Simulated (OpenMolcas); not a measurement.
## Co³⁺: multiconfigurational calculation

Co³⁺, among 2 point charges of −2.5 e at 1.91 Å, linear (D∞h), whose field is part of the energies. Computed at this level: state-averaged SS-CASPT2, IPEA shift 0.25, imaginary shift 0.1 hartree, closed shells 3s 3p correlated, active space 6 electrons in the shell 3d, basis ANO-RCC-VDZP, DKH2 scalar Hamiltonian, spin-orbit coupling by RASSI with atomic mean-field integrals (OpenMolcas).

### Input
```
&GATEWAY
Coord
1

Co 0.0 0.0 0.0
Basis=ANO-RCC-VDZP
Group=XYZ
NoMove
AngMom=0.0 0.0 0.0
AMFI
XField
1 Angstrom 0
0.000000 0.000000 1.910000 -2.500000
&SEWARD
&RASSCF
FileOrb=start.orb
Symmetry=1
Spin=5
nActEl=6 0 0
Inactive=3 6
Ras2=5 0
CIRoot=5 5 1
SDav=5
CIMx=300
Iter=120 100
PrWF=0.3
OrbListing=Nothing
MaxOrb=0
>>> COPY $Project.JobIph JOB001
&RASSCF
FileOrb=start.orb
Symmetry=1
Spin=3
nActEl=6 0 0
Inactive=3 6
Ras2=5 0
CIRoot=45 45 1
SDav=45
CIMx=300
Iter=120 100
PrWF=0.3
OrbListing=Nothing
MaxOrb=0
>>> COPY $Project.JobIph JOB002
&RASSCF
FileOrb=start.orb
Symmetry=1
Spin=1
nActEl=6 0 0
Inactive=3 6
Ras2=5 0
CIRoot=50 50 1
SDav=50
CIMx=300
Iter=120 100
PrWF=0.3
OrbListing=Nothing
MaxOrb=0
>>> COPY $Project.JobIph JOB003
&RASSI
NrOfJobIphs=3 5 45 50
1 2 3 4 5
1 2 3 4 5 6 7 8 9 10 11 12 13 14 15 16 17 18 19 20 21 22 23 24 25 26 27
28 29 30 31 32 33 34 35 36 37 38 39 40 41 42 43 44 45
1 2 3 4 5 6 7 8 9 10 11 12 13 14 15 16 17 18 19 20 21 22 23 24 25 26 27
28 29 30 31 32 33 34 35 36 37 38 39 40 41 42 43 44 45 46 47 48 49 50
IphNames
JOB001
JOB002
JOB003
EJob
SpinOrbit
DIPRint=1.0
SOCoupling=1000.0
Subsets=2
Property=9
'ANGMOM' 1 'ANGMOM' 2 'ANGMOM' 3 'MLTPL  1' 1 'MLTPL  1' 2 'MLTPL  1' 3
'AMFI' 1 'AMFI' 2 'AMFI' 3
SOProperty=3
'ANGMOM' 1 'ANGMOM' 2 'ANGMOM' 3
>>> COPY JOB001 $Project.JobIph
&CASPT2
Multistate=5 1 2 3 4 5
NoMult
Frozen=2 3
IPEA=0.25
Imaginary=0.1
MaxIter=60
WThr=0.0 0.3 0.05
PrWF=0.5
NoMix
>>> COPY JOB002 $Project.JobIph
&CASPT2
Multistate=45 1 2 3 4 5 6 7 8 9 10 11 12 13 14 15 16 17 18 19 20 21 22
23 24 25 26 27 28 29 30 31 32 33 34 35 36 37 38 39 40 41 42 43 44 45
NoMult
Frozen=2 3
IPEA=0.25
Imaginary=0.1
MaxIter=60
WThr=0.0 0.3 0.05
PrWF=0.5
NoMix
>>> COPY JOB003 $Project.JobIph
&CASPT2
Multistate=50 1 2 3 4 5 6 7 8 9 10 11 12 13 14 15 16 17 18 19 20 21 22
23 24 25 26 27 28 29 30 31 32 33 34 35 36 37 38 39 40 41 42 43 44 45 46
47 48 49 50
NoMult
Frozen=2 3
IPEA=0.25
Imaginary=0.1
MaxIter=60
WThr=0.0 0.3 0.05
PrWF=0.5
NoMix
```

The file start.orb holds starting orbitals from an earlier step. A driver script formed the levels outside the program, from RASSI's spin-orbit matrix and the CASPT2 energies (for multi-state variants, the effective Hamiltonian), averaged over the components of each term or state. The log and the time are those of the CASPT2 step.

Hardware: 1 CPU thread, shared host.

### Log (extracts)
```
--- CASPT2 ---
Orbital specifications:
      -----------------------

      Symmetry species                           1   2
                                                ag  au
      Frozen orbitals                            2   3
      Inactive orbitals                          1   3
      Active orbitals                            5   0
      Secondary orbitals                         7  13
      Deleted orbitals                           0   0
      Number of basis functions                 15  19
Type of calculation                        SS-CASPT2
      Fock operator                              state-specific
      IPEA shift                                 0.25
      Real shift                                 0.00
      Imaginary shift                            0.10
      The input orbitals will be transformed to quasi-canonical
Reference energy:       -1394.0498539175
      E2 (Non-variational):      -0.3123279167
      Shift correction:          -0.0000960976
      E2 (Variational):          -0.3124240144
      Total energy:           -1394.3622779319
      Residual norm:              0.0000004187
      Reference weight:           0.95527
      Contributions to the CASPT2 correlation energy
      Active & Virtual Only:         -0.0959417763
      One Inactive Excited:          -0.1504331070
      Two Inactive Excited:          -0.0659530335
Reference energy:       -1394.0498539175
      E2 (Non-variational):      -0.3123289030
      Shift correction:          -0.0000961036
      E2 (Variational):          -0.3124250066
      Total energy:           -1394.3622789241
      Residual norm:              0.0000004187
      Reference weight:           0.95527
      Contributions to the CASPT2 correlation energy
      Active & Virtual Only:         -0.0959423690
      One Inactive Excited:          -0.1504335006
      Two Inactive Excited:          -0.0659530335
::    CASPT2 Root  1     Total energy:  -1394.36227793
::    CASPT2 Root  2     Total energy:  -1394.36227892
::    CASPT2 Root  3     Total energy:  -1394.30925938
::    CASPT2 Root  4     Total energy:  -1394.30925938
::    CASPT2 Root  5     Total energy:  -1394.28729600
--- CASPT2 ---
Orbital specifications:
      -----------------------

      Symmetry species                           1   2
                                                ag  au
      Frozen orbitals                            2   3
      Inactive orbitals                          1   3
      Active orbitals                            5   0
      Secondary orbitals                         7  13
      Deleted orbitals                           0   0
      Number of basis functions                 15  19
Type of calculation                        SS-CASPT2
      Fock operator                              state-specific
      IPEA shift                                 0.25
      Real shift                                 0.00
      Imaginary shift                            0.10
      The input orbitals will be transformed to quasi-canonical
Reference energy:       -1393.9276990860
      E2 (Non-variational):      -0.3182110746
      Shift correction:          -0.0000856298
      E2 (Variational):          -0.3182967044
      Total energy:           -1394.2459957904
      Residual norm:              0.0000000933
      Reference weight:           0.95521
      Contributions to the CASPT2 correlation energy
      Active & Virtual Only:         -0.0967304364
      One Inactive Excited:          -0.1568388697
      Two Inactive Excited:          -0.0646417686
Reference energy:       -1393.9276990860
      E2 (Non-variational):      -0.3182027957
      Shift correction:          -0.0000856154
      E2 (Variational):          -0.3182884112
      Total energy:           -1394.2459874971
      Residual norm:              0.0000000933
      Reference weight:           0.95521
      Contributions to the CASPT2 correlation energy
      Active & Virtual Only:         -0.0967285729
      One Inactive Excited:          -0.1568333639
      Two Inactive Excited:          -0.0646408589
::    CASPT2 Root  1     Total energy:  -1394.24599579
::    CASPT2 Root  2     Total energy:  -1394.24598750
::    CASPT2 Root  3     Total energy:  -1394.24392845
::    CASPT2 Root  4     Total energy:  -1394.24144165
::    CASPT2 Root  5     Total energy:  -1394.24144165
::    CASPT2 Root  6     Total energy:  -1394.23929390
::    CASPT2 Root  7     Total energy:  -1394.23918655
::    CASPT2 Root  8     Total energy:  -1394.23727365
::    CASPT2 Root  9     Total energy:  -1394.23727112
::    CASPT2 Root 10     Total energy:  -1394.23564310
::    CASPT2 Root 11     Total energy:  -1394.23564311
::    CASPT2 Root 12     Total energy:  -1394.23557000
::    CASPT2 Root 13     Total energy:  -1394.22490524
::    CASPT2 Root 14     Total energy:  -1394.22493798
::    CASPT2 Root 15     Total energy:  -1394.21136446
::    CASPT2 Root 16     Total energy:  -1394.21136656
::    CASPT2 Root 17     Total energy:  -1394.20300357
::    CASPT2 Root 18     Total energy:  -1394.20300360
::    CASPT2 Root 19     Total energy:  -1394.20952980
::    CASPT2 Root 20     Total energy:  -1394.21005966
::    CASPT2 Root 21     Total energy:  -1394.21005966
::    CASPT2 Root 22     Total energy:  -1394.20116412
::    CASPT2 Root 23     Total energy:  -1394.19184016
::    CASPT2 Root 24     Total energy:  -1394.19185479
::    CASPT2 Root 25     Total energy:  -1394.19254423
::    CASPT2 Root 26     Total energy:  -1394.19254423
::    CASPT2 Root 27     Total energy:  -1394.17727848
::    CASPT2 Root 28     Total energy:  -1394.17727781
::    CASPT2 Root 29     Total energy:  -1394.16581695
::    CASPT2 Root 30     Total energy:  -1394.16574445
--- CASPT2 ---
Orbital specifications:
      -----------------------

      Symmetry species                           1   2
                                                ag  au
      Frozen orbitals                            2   3
      Inactive orbitals                          1   3
      Active orbitals                            5   0
      Secondary orbitals                         7  13
      Deleted orbitals                           0   0
      Number of basis functions                 15  19
Type of calculation                        SS-CASPT2
      Fock operator                              state-specific
      IPEA shift                                 0.25
      Real shift                                 0.00
      Imaginary shift                            0.10
      The input orbitals will be transformed to quasi-canonical
Reference energy:       -1393.8753374149
      E2 (Non-variational):      -0.3216064848
      Shift correction:          -0.0001244047
      E2 (Variational):          -0.3217308895
      Total energy:           -1394.1970683044
      Residual norm:              0.0000000808
      Reference weight:           0.95254
      Contributions to the CASPT2 correlation energy
      Active & Virtual Only:         -0.0972578963
      One Inactive Excited:          -0.1645434227
      Two Inactive Excited:          -0.0598051658
Reference energy:       -1393.8733120997
      E2 (Non-variational):      -0.3212342681
      Shift correction:          -0.0001374448
      E2 (Variational):          -0.3213717129
      Total energy:           -1394.1946838126
      Residual norm:              0.0000000704
      Reference weight:           0.95245
      Contributions to the CASPT2 correlation energy
      Active & Virtual Only:         -0.0968732614
      One Inactive Excited:          -0.1651295628
      Two Inactive Excited:          -0.0592314438
::    CASPT2 Root  1     Total energy:  -1394.19706830
::    CASPT2 Root  2     Total energy:  -1394.19468381
::    CASPT2 Root  3     Total energy:  -1394.19468382
::    CASPT2 Root  4     Total energy:  -1394.18814389
::    CASPT2 Root  5     Total energy:  -1394.18812892
::    CASPT2 Root  6     Total energy:  -1394.17973182
::    CASPT2 Root  7     Total energy:  -1394.17973084
::    CASPT2 Root  8     Total energy:  -1394.18227842
::    CASPT2 Root  9     Total energy:  -1394.18228655
::    CASPT2 Root 10     Total energy:  -1394.17788759
::    CASPT2 Root 11     Total energy:  -1394.17788190
::    CASPT2 Root 12     Total energy:  -1394.17788190
::    CASPT2 Root 13     Total energy:  -1394.15454178
::    CASPT2 Root 14     Total energy:  -1394.15455001
::    CASPT2 Root 15     Total energy:  -1394.17047762
::    CASPT2 Root 16     Total energy:  -1394.17041323
::    CASPT2 Root 17     Total energy:  -1394.16148337
::    CASPT2 Root 18     Total energy:  -1394.16148328
::    CASPT2 Root 19     Total energy:  -1394.14450464
::    CASPT2 Root 20     Total energy:  -1394.14450465
::    CASPT2 Root 21     Total energy:  -1394.15042311
::    CASPT2 Root 22     Total energy:  -1394.12234090
::    CASPT2 Root 23     Total energy:  -1394.12234090
::    CASPT2 Root 24     Total energy:  -1394.13390203
::    CASPT2 Root 25     Total energy:  -1394.13390203
::    CASPT2 Root 26     Total energy:  -1394.13134326
::    CASPT2 Root 27     Total energy:  -1394.13135468
::    CASPT2 Root 28     Total energy:  -1394.12672692
::    CASPT2 Root 29     Total energy:  -1394.10678630
::    CASPT2 Root 30     Total energy:  -1394.10812570
```

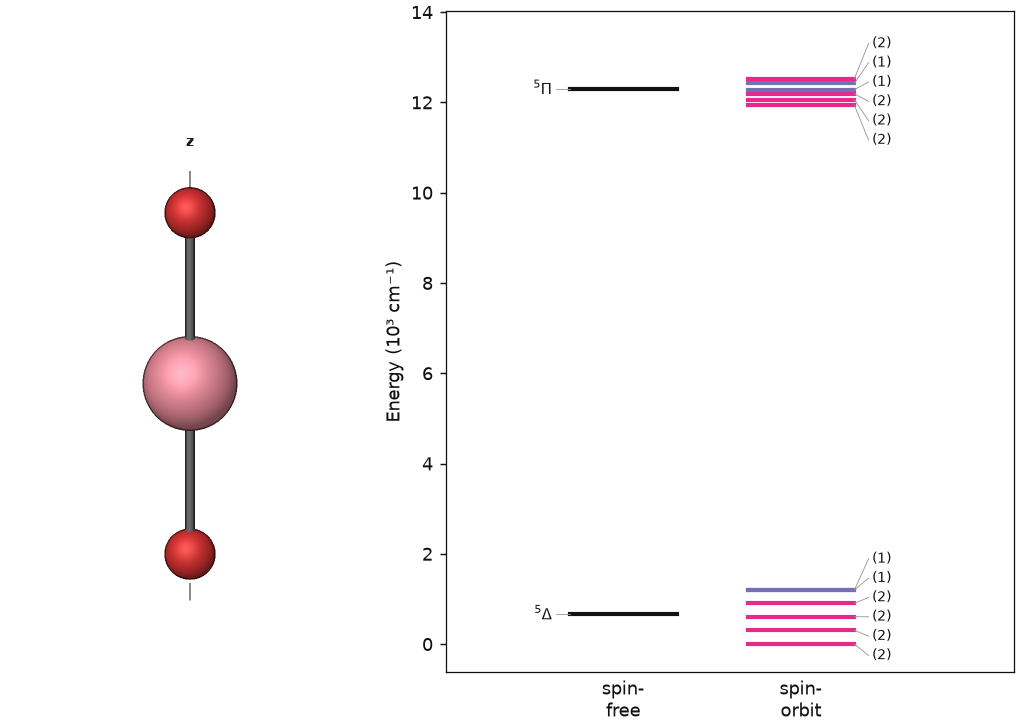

Fig. 1: Co³⁺ (3d⁶) among 2 point charges of −2.5 e at 1.91 Å, arranged as: linear (D∞h), with its levels. Labels give the representation in O, Td, D4 or D3 as the site allows (double group for half-integer spin) where it could be assigned and, in brackets, the degeneracy; spin-free states, where drawn, share the zero of the spin-orbit levels. The ground level is doubly degenerate, 100 % from states of spin multiplicity 5. Its principal g values are 0.00, 0.00 and 12.01, easy-axis. The next level lies at 305 cm⁻¹. The lowest spin-free state is ⁵Δ, from the free-ion D term; of the same spin there follows at 11,600 cm⁻¹ (⁵Π) above it.

### Key numbers

- outcome: converged
- energy of the lowest spin-free term: −1394.36228 hartree
- energy of the lowest spin-orbit level: −1394.36527 hartree
- CASPT2 correlation energy: −0.3124 hartree
- largest spread among components of a term: 34.6 cm⁻¹
- lowest reference weight: 0.948
- wall time: 3.7 s

### Notes

Limits: point charges lack covalency, field too small at true ligand charges; small active space favours high spin, ground spin may be wrong.
